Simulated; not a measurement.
# 64-atom supercell of zincblende CdTe, part 3 of 3

PAW. Earlier steps stand in the parts before.

## (4) r²SCAN single point

Input file in.yaml:

```yaml
crystal:
  lattice:
    - [13.006264, 0.000000, 0.000000]
    - [0.000000, 13.006264, 0.000000]
    - [0.000000, 0.000000, 13.006264]
  atoms:
    - { symbol: Cd, position: [0.000000, 0.000000, 0.000000] }
    - { symbol: Cd, position: [0.000000, 0.000000, 0.500000] }
    - { symbol: Cd, position: [0.000000, 0.500000, 0.000000] }
    - { symbol: Cd, position: [0.000000, 0.500000, 0.500000] }
    - { symbol: Cd, position: [0.500000, 0.000000, 0.000000] }
    - { symbol: Cd, position: [0.500000, 0.000000, 0.500000] }
    - { symbol: Cd, position: [0.500000, 0.500000, 0.000000] }
    - { symbol: Cd, position: [0.500000, 0.500000, 0.500000] }
    - { symbol: Cd, position: [0.250000, 0.250000, 0.000000] }
    - { symbol: Cd, position: [0.250000, 0.250000, 0.500000] }
    - { symbol: Cd, position: [0.250000, 0.750000, 0.000000] }
    - { symbol: Cd, position: [0.250000, 0.750000, 0.500000] }
    - { symbol: Cd, position: [0.750000, 0.250000, 0.000000] }
    - { symbol: Cd, position: [0.750000, 0.250000, 0.500000] }
    - { symbol: Cd, position: [0.750000, 0.750000, 0.000000] }
    - { symbol: Cd, position: [0.750000, 0.750000, 0.500000] }
    - { symbol: Cd, position: [0.250000, 0.000000, 0.250000] }
    - { symbol: Cd, position: [0.250000, 0.000000, 0.750000] }
    - { symbol: Cd, position: [0.250000, 0.500000, 0.250000] }
    - { symbol: Cd, position: [0.250000, 0.500000, 0.750000] }
    - { symbol: Cd, position: [0.750000, 0.000000, 0.250000] }
    - { symbol: Cd, position: [0.750000, 0.000000, 0.750000] }
    - { symbol: Cd, position: [0.750000, 0.500000, 0.250000] }
    - { symbol: Cd, position: [0.750000, 0.500000, 0.750000] }
    - { symbol: Cd, position: [0.000000, 0.250000, 0.250000] }
    - { symbol: Cd, position: [0.000000, 0.250000, 0.750000] }
    - { symbol: Cd, position: [0.000000, 0.750000, 0.250000] }
    - { symbol: Cd, position: [0.000000, 0.750000, 0.750000] }
    - { symbol: Cd, position: [0.500000, 0.250000, 0.250000] }
    - { symbol: Cd, position: [0.500000, 0.250000, 0.750000] }
    - { symbol: Cd, position: [0.500000, 0.750000, 0.250000] }
    - { symbol: Cd, position: [0.500000, 0.750000, 0.750000] }
    - { symbol: Te, position: [0.125000, 0.125000, 0.125000] }
    - { symbol: Te, position: [0.125000, 0.125000, 0.625000] }
    - { symbol: Te, position: [0.125000, 0.625000, 0.125000] }
    - { symbol: Te, position: [0.125000, 0.625000, 0.625000] }
    - { symbol: Te, position: [0.625000, 0.125000, 0.125000] }
    - { symbol: Te, position: [0.625000, 0.125000, 0.625000] }
    - { symbol: Te, position: [0.625000, 0.625000, 0.125000] }
    - { symbol: Te, position: [0.625000, 0.625000, 0.625000] }
    - { symbol: Te, position: [0.375000, 0.375000, 0.125000] }
    - { symbol: Te, position: [0.375000, 0.375000, 0.625000] }
    - { symbol: Te, position: [0.375000, 0.875000, 0.125000] }
    - { symbol: Te, position: [0.375000, 0.875000, 0.625000] }
    - { symbol: Te, position: [0.875000, 0.375000, 0.125000] }
    - { symbol: Te, position: [0.875000, 0.375000, 0.625000] }
    - { symbol: Te, position: [0.875000, 0.875000, 0.125000] }
    - { symbol: Te, position: [0.875000, 0.875000, 0.625000] }
    - { symbol: Te, position: [0.375000, 0.125000, 0.375000] }
    - { symbol: Te, position: [0.375000, 0.125000, 0.875000] }
    - { symbol: Te, position: [0.375000, 0.625000, 0.375000] }
    - { symbol: Te, position: [0.375000, 0.625000, 0.875000] }
    - { symbol: Te, position: [0.875000, 0.125000, 0.375000] }
    - { symbol: Te, position: [0.875000, 0.125000, 0.875000] }
    - { symbol: Te, position: [0.875000, 0.625000, 0.375000] }
    - { symbol: Te, position: [0.875000, 0.625000, 0.875000] }
    - { symbol: Te, position: [0.125000, 0.375000, 0.375000] }
    - { symbol: Te, position: [0.125000, 0.375000, 0.875000] }
    - { symbol: Te, position: [0.125000, 0.875000, 0.375000] }
    - { symbol: Te, position: [0.125000, 0.875000, 0.875000] }
    - { symbol: Te, position: [0.625000, 0.375000, 0.375000] }
    - { symbol: Te, position: [0.625000, 0.375000, 0.875000] }
    - { symbol: Te, position: [0.625000, 0.875000, 0.375000] }
    - { symbol: Te, position: [0.625000, 0.875000, 0.875000] }
kpoints:
  mp_grid: { grid: [1, 1, 1] }
hamiltonian:
  xc: r2scan
scf:
  occupations: { method: fermi_dirac, width: 0.01 }
output:
  forces: true
  eigenvalues: true
  populations: true
  eigenstates: { kpoints: [[0, 0, 0]], e_range: [-6.0, 6.0], localisation: true }
```

Standard output:

```text
Pseudopotentials: kind: paw
Functional definition: r2SCAN
  parameter k0 = 0.174
  parameter k1 = 0.065
  parameter a1 = 4.9479
  exchange = r2scan_x(k0 = k0, k1 = k1, a1 = a1)
  correlation = r2scan_c
Crystal: 64 atoms, lattice volume = 2200.177 Å³
Basis set: ecut = 500 eV, 55803 PW (Γ), exchange–correlation on 384×384×384 points (64 copies of the dense FFT grid, shifted against one another)
Bands: 692, of which v1, the nominal top of the filled ones, is band 576 counted from 1 (575 counted from 0)
Symmetry: 768 space group operations
Space group: F-43m (ITA 216), of the structure as read, at distance tolerance 1.3e-4 Å
k-points: 1
Non-local potential: Cd, projectors of the file, l = 0: 3, l = 1: 2, l = 2: 2, l = 3: 1
Non-local potential: Te, projectors of the file, l = 0: 2, l = 1: 2, l = 2: 2, l = 3: 2
PAW form: soft (Blöchl's): semilocal exchange-correlation on the pseudo side does not see the compensation charge
PAW frozen core: Cd, regenerated for the run's functional (the file was generated under x = pbe(κ = 0.804, μ = 0.2195149727645171), c = pbe(β = 0.06672455060314922))
PAW frozen core: Te, regenerated for the run's functional (the file was generated under x = pbe(κ = 0.804, μ = 0.2195149727645171), c = pbe(β = 0.06672455060314922))
PAW one-centre angular grid: Cd, 590 points (default); XC on 160 Gauss nodes
PAW one-centre angular grid: Te, 590 points (default); XC on 160 Gauss nodes
Initial density: superposition of atomic densities (neutral atoms: chi_scale 0, normalization atom), corrected by the library's trained network
Initial wavefunctions: pseudopotential atomic-orbital guess
Functional: x = r2scan, c = r2scan; τ floored in thin density (d = 2e-4 eV/Å³)
SCF iter   1: F=—  HF=-488450.120599 eV  |F-HF|=—  |Δ(HF+E_count)|=         —  Δρ=4.65e-3  dr2=2.52e-1  dr2_τ=3.60e-1  ethr=1.77e-3  ⟨swp⟩=6.0  Hψ=2462  notcnv=0  defer=50
preconditioner: auto → Resta (q_TF=auto, 2.449 Å⁻¹)  ε∞=3.6  [insulator: Δε(μ)=1.198 eV  Ē_g=11.710 eV  σ=0.010 eV  W_gap=1.00  n_scr=514 (ndim 8)  ℏωp=19.0 eV  f_vac=0.192  D(μ)=0.00/eV (n_scr^D=0)  ε∞_Penn≈3.6]
SCF iter   2: F=—  HF=-488450.357147 eV  |F-HF|=—  |Δ(HF+E_count)|=   2.37e-1  Δρ=2.60e-3  dr2=7.13e-2  dr2_τ=1.32e-2  ethr=2.18e-5  ⟨swp⟩=3.0  Hψ=1094  notcnv=0  defer=111
SCF iter   3: F=—  HF=-488450.411704 eV  |F-HF|=—  |Δ(HF+E_count)|=   5.46e-2  Δρ=6.30e-4  dr2=7.49e-3  dr2_τ=3.39e-4  ethr=6.19e-6  ⟨swp⟩=3.0  Hψ=1156  notcnv=0  defer=111
SCF iter   4: F=—  HF=-488450.425516 eV  |F-HF|=—  |Δ(HF+E_count)|=   1.38e-2  Δρ=1.23e-4  dr2=4.38e-4  dr2_τ=1.60e-5  ethr=6.50e-7  ⟨swp⟩=2.0  Hψ=874  notcnv=0  defer=111
SCF iter   5: F=—  HF=-488450.403161 eV  |F-HF|=—  |Δ(HF+E_count)|=   2.24e-2  Δρ=4.80e-5  dr2=7.35e-5  dr2_τ=2.02e-6  ethr=3.80e-8  ⟨swp⟩=3.0  Hψ=1125  notcnv=0  defer=111
SCF iter   6: F=—  HF=-488450.421474 eV  |F-HF|=—  |Δ(HF+E_count)|=   1.83e-2  Δρ=9.21e-6  dr2=3.15e-6  dr2_τ=4.07e-8  ethr=6.38e-9  ⟨swp⟩=2.0  Hψ=869  notcnv=0  defer=111
SCF iter   7: F=-488450.421477 eV  HF=-488450.421477 eV  |F-HF|=7.73e-8  |Δ(HF+E_count)|=   2.21e-6  Δρ=1.64e-6  dr2=6.96e-8  dr2_τ=1.85e-9  ethr=8.68e-12  ⟨swp⟩=11.0  Hψ=4093  notcnv=0
SCF 1 converged in 7 iterations: F = -488450.421477 eV  dr2 = 6.96e-8
NSCF: frozen V_eff on 1 k-points
SCF converged after 7 iterations
Free energy (F): -488450.421477 eV
Harris-Foulkes:  -488450.421477 eV  (|F-HF|=7.73e-8)
Internal energy: -488450.421477 eV  (E = F + TS)
E sigma→0 (E₀):  -488450.421477 eV
Fermi energy:    7.710996 eV
--- Per-component energies (eV) ---
  E_band       = -26588.348166
  E_kinetic    = 21949.793732
  E_local      = -174229.231304  (includes V_loc(G=0)·N_el)
  E_nonlocal   = -8818.600976
  E_hartree    = 87847.327078
  E_xc         = -9073.405657
  E_vxc        = -11446.375451  (∫ρ·V_xc dr)
  E_paw        = -281377.857990  (= ΣΔE_a)
  E_vpaw       = -30513.276830  (= ΣTr[D̂ρ^β])
  E_aug_tail   = -0.001062  (compensation charges beyond the density's cutoff)
  E_vtau       = 774.739442  (kinetic-family band-sum trace: ∫τ·v_τ [+ j·A + Jᵃ·Aᵃ] dr)
  E_ewald      = -124739.488010
  E_core_change = -8.957287  (= ΣΔE_core)
  E_smearing   = -0.000000  (= −TS)
  E_closure    = -0.000000  (closes the sum)
  Σ components = -488450.421477   (vs F -488450.421477, Δ=0.00e0)
--- Forces (eV/Å), atoms counted from 1 ---
  atom   1  Cd     0.00000000     0.00000000     0.00000000
  atom   2  Cd     0.00000000     0.00000000     0.00000000
  atom   3  Cd     0.00000000     0.00000000     0.00000000
  atom   4  Cd     0.00000000     0.00000000     0.00000000
  atom   5  Cd     0.00000000     0.00000000    -0.00000000
  atom   6  Cd     0.00000000     0.00000000    -0.00000000
  atom   7  Cd     0.00000000     0.00000000    -0.00000000
  atom   8  Cd     0.00000000     0.00000000    -0.00000000
  atom   9  Cd     0.00000000     0.00000000    -0.00000000
  atom  10  Cd     0.00000000     0.00000000     0.00000000
  atom  11  Cd     0.00000000    -0.00000000    -0.00000000
  atom  12  Cd     0.00000000     0.00000000    -0.00000000
  atom  13  Cd    -0.00000000     0.00000000     0.00000000
  atom  14  Cd    -0.00000000     0.00000000    -0.00000000
  atom  15  Cd    -0.00000000     0.00000000    -0.00000000
  atom  16  Cd    -0.00000000     0.00000000    -0.00000000
  atom  17  Cd     0.00000000     0.00000000     0.00000000
  atom  18  Cd     0.00000000    -0.00000000     0.00000000
  atom  19  Cd     0.00000000     0.00000000     0.00000000
  atom  20  Cd     0.00000000     0.00000000     0.00000000
  atom  21  Cd    -0.00000000     0.00000000     0.00000000
  atom  22  Cd    -0.00000000     0.00000000    -0.00000000
  atom  23  Cd    -0.00000000     0.00000000    -0.00000000
  atom  24  Cd    -0.00000000     0.00000000     0.00000000
  atom  25  Cd     0.00000000     0.00000000     0.00000000
  atom  26  Cd     0.00000000     0.00000000     0.00000000
  atom  27  Cd     0.00000000     0.00000000     0.00000000
  atom  28  Cd     0.00000000     0.00000000     0.00000000
  atom  29  Cd     0.00000000     0.00000000    -0.00000000
  atom  30  Cd    -0.00000000     0.00000000    -0.00000000
  atom  31  Cd     0.00000000     0.00000000    -0.00000000
  atom  32  Cd     0.00000000     0.00000000    -0.00000000
  atom  33  Te    -0.00000000    -0.00000000    -0.00000000
  atom  34  Te     0.00000000    -0.00000000    -0.00000000
  atom  35  Te    -0.00000000     0.00000000    -0.00000000
  atom  36  Te    -0.00000000     0.00000000     0.00000000
  atom  37  Te    -0.00000000    -0.00000000    -0.00000000
  atom  38  Te     0.00000000    -0.00000000     0.00000000
  atom  39  Te     0.00000000    -0.00000000    -0.00000000
  atom  40  Te    -0.00000000    -0.00000000    -0.00000000
  atom  41  Te    -0.00000000    -0.00000000    -0.00000000
  atom  42  Te    -0.00000000    -0.00000000     0.00000000
  atom  43  Te    -0.00000000    -0.00000000    -0.00000000
  atom  44  Te    -0.00000000    -0.00000000     0.00000000
  atom  45  Te    -0.00000000     0.00000000    -0.00000000
  atom  46  Te     0.00000000    -0.00000000     0.00000000
  atom  47  Te     0.00000000    -0.00000000    -0.00000000
  atom  48  Te     0.00000000    -0.00000000    -0.00000000
  atom  49  Te    -0.00000000    -0.00000000    -0.00000000
  atom  50  Te    -0.00000000    -0.00000000    -0.00000000
  atom  51  Te    -0.00000000     0.00000000    -0.00000000
  atom  52  Te    -0.00000000     0.00000000    -0.00000000
  atom  53  Te    -0.00000000    -0.00000000    -0.00000000
  atom  54  Te    -0.00000000    -0.00000000    -0.00000000
  atom  55  Te     0.00000000     0.00000000    -0.00000000
  atom  56  Te     0.00000000     0.00000000    -0.00000000
  atom  57  Te    -0.00000000    -0.00000000    -0.00000000
  atom  58  Te     0.00000000    -0.00000000    -0.00000000
  atom  59  Te     0.00000000     0.00000000    -0.00000000
  atom  60  Te    -0.00000000     0.00000000     0.00000000
  atom  61  Te     0.00000000    -0.00000000    -0.00000000
  atom  62  Te     0.00000000    -0.00000000    -0.00000000
  atom  63  Te     0.00000000    -0.00000000    -0.00000000
  atom  64  Te    -0.00000000    -0.00000000    -0.00000000
  max |Σ_I F_I| component: 7.20e-24 eV/Å
--- Band table (eV) ---
  k-point 0: bands = [... 564 lower levels ..., "6.2842", "6.3145", "6.3145", "6.3145", "6.3145", "6.3145", "6.3145", "6.3145", "6.3145", "7.0876", "7.0876", "7.0876", "8.3234", "9.3083", "9.3083", "9.3083", "9.3083", "9.9843", "9.9843", "9.9843", "10.0755", "10.0755", "10.0755", "10.3769", ... 104 higher levels ...]
--- Löwdin populations: 64 sites ---
  site symbol       q [e]
     0     Cd     18.8075
     1     Cd     18.8075
     2     Cd     18.8075
     3     Cd     18.8075
     4     Cd     18.8075
     5     Cd     18.8075
     6     Cd     18.8075
     7     Cd     18.8075
     8     Cd     18.8075
     9     Cd     18.8075
    10     Cd     18.8075
    11     Cd     18.8075
    12     Cd     18.8075
    13     Cd     18.8075
    14     Cd     18.8075
    15     Cd     18.8075
    16     Cd     18.8075
    17     Cd     18.8075
    18     Cd     18.8075
    19     Cd     18.8075
    20     Cd     18.8075
    21     Cd     18.8075
    22     Cd     18.8075
    23     Cd     18.8075
    24     Cd     18.8075
    25     Cd     18.8075
    26     Cd     18.8075
    27     Cd     18.8075
    28     Cd     18.8075
    29     Cd     18.8075
    30     Cd     18.8075
    31     Cd     18.8075
    32     Te     16.9910
    33     Te     16.9910
    34     Te     16.9910
    35     Te     16.9910
    36     Te     16.9910
    37     Te     16.9910
    38     Te     16.9910
    39     Te     16.9910
    40     Te     16.9910
    41     Te     16.9910
    42     Te     16.9910
    43     Te     16.9910
    44     Te     16.9910
    45     Te     16.9910
    46     Te     16.9910
    47     Te     16.9910
    48     Te     16.9910
    49     Te     16.9910
    50     Te     16.9910
    51     Te     16.9910
    52     Te     16.9910
    53     Te     16.9910
    54     Te     16.9910
    55     Te     16.9910
    56     Te     16.9910
    57     Te     16.9910
    58     Te     16.9910
    59     Te     16.9910
    60     Te     16.9910
    61     Te     16.9910
    62     Te     16.9910
    63     Te     16.9910
  spilling = 0.005599 (of n_electrons = 1152.000000)
```

Run time: 8.2 s. Hardware: 1 × data-centre GPU with 8 threads, shared host; peak host memory 5.1 GiB.

At the Γ point alone the filled levels end at 7.088 eV and the empty ones begin at 8.323 eV, a spacing of 1.24 eV.

Frontier states and how far they spread:

```tsv
level (eV)	spin	filling	atoms sharing it	main element	its share	largest atom
0.00	both	2.00	46.5	Te	0.81	–
0.00	both	2.00	46.5	Te	0.81	–
0.00	both	2.00	46.5	Te	0.81	–
1.24	both	0.00	57.4	Cd	0.67	–
```

The forces are under 0.005 eV/Å at this level too; no stress was asked, so this says nothing of the cell.

## (5) Outcome

This closing draws on all 3 parts. Changes of volume or cell count from the first structure of part 1.

| level | time | k points | top filled to lowest empty (eV) | energy (eV/atom) | pressure (GPa) |
| --- | --- | --- | --- | --- | --- |
| PBEsol, relaxation | 9.5 s (GPU) | (½, ½, ½) | 2.31 | -7543.1433 | 0.00 |
| HSE06 | 95 s (GPU) | Γ | 1.62 | -7621.7892 | - |
| r²SCAN | 8.2 s (GPU) | Γ | 1.24 | -7632.0378 | - |

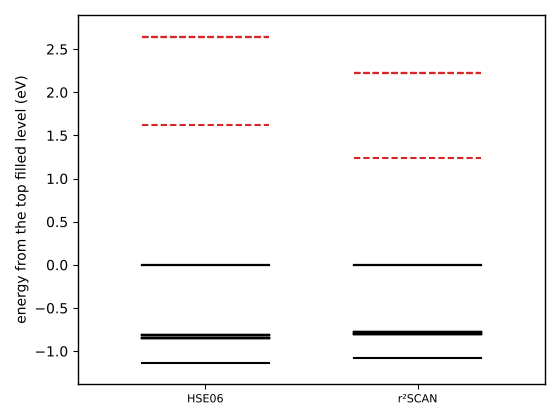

Levels near the gap by HSE06, r²SCAN: filled black, empty red and dashed.

```
     quantity                                                                         value
   relaxation                                              3 recorded steps, 0.01 eV gained
largest shift                                                                        0.00 Å
 relaxed cell  a = 13.006 Å, b = 13.006 Å, c = 13.006 Å, α = 90.00°, β = 90.00°, γ = 90.00°
```

**In words.** Relaxation gains 0.01 eV and leaves the fractional positions as they were, while the volume changes by +0.6 %. At the same k points, r²SCAN gives a spacing 0.38 eV smaller than the 1.62 eV of HSE06. The relaxation ran on other k points, so part of any difference from the later rows can come from the mesh. Against the measured gap of Cd32Te32, 1.592 eV (an exciton energy, a little under the gap; 0 K; “Photoluminescence characteristics of Cd1-xMnxTe single crystals grown by the vertical Bridgman method”, 2012, pmc:3275455), the HSE06 1.62 eV is off by +1.7 %. Other levels miss it by -22 % (r²SCAN). The calculated gaps hold no lattice vibrations or excitons. The price of HSE06 is about 12 times the time of r²SCAN here. Spin–orbit coupling is left out, which matters for the band edges of the heavier elements here. With one k point the spacing samples only the states that fold onto it, so it can exceed the gap over the zone.
